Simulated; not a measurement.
# The crystal structure of CaMoO₄

Powellite (CaMoO₄) in the tetragonal space group I4₁/a, with a = 5.204 Å and c = 11.306 Å. Cell and atoms were relaxed with PBEsol.

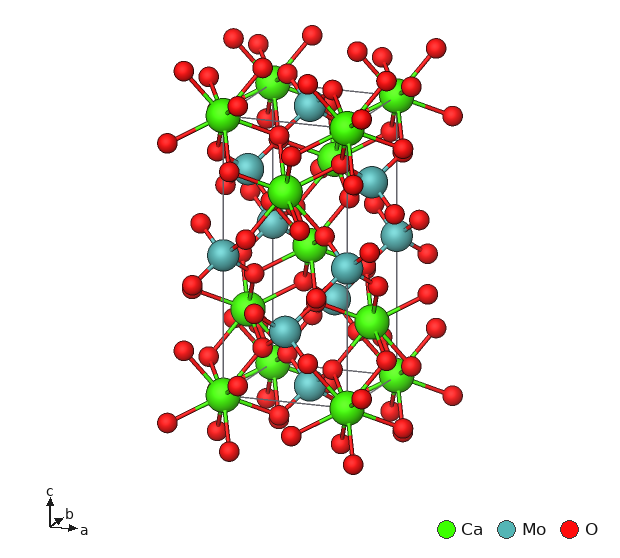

Thin lines mark the conventional cell. Atoms beyond the cell are drawn where they complete the neighbours of those inside.

Around each Ca lie eight O, 2.42–2.45 Å away. Around each Mo lie four O, at the corners of a tetrahedron, 1.78 Å away. No two MoO₄ tetrahedra have an atom in common. Each O is bound to two Ca and one Mo. The bonds link all atoms into one three-dimensional net.

The conventional cell holds 4 formula units in 306.2 Å³, which makes a density of 4.34 g/cm³.

Run time: 89 s on 4 threads of Intel Xeon at 2.50GHz (Skylake/Cascade Lake), shared host (cell relaxation, PBEsol, CaMoO4, 12 atoms, k-mesh 6×6×6, cutoff 420 eV).
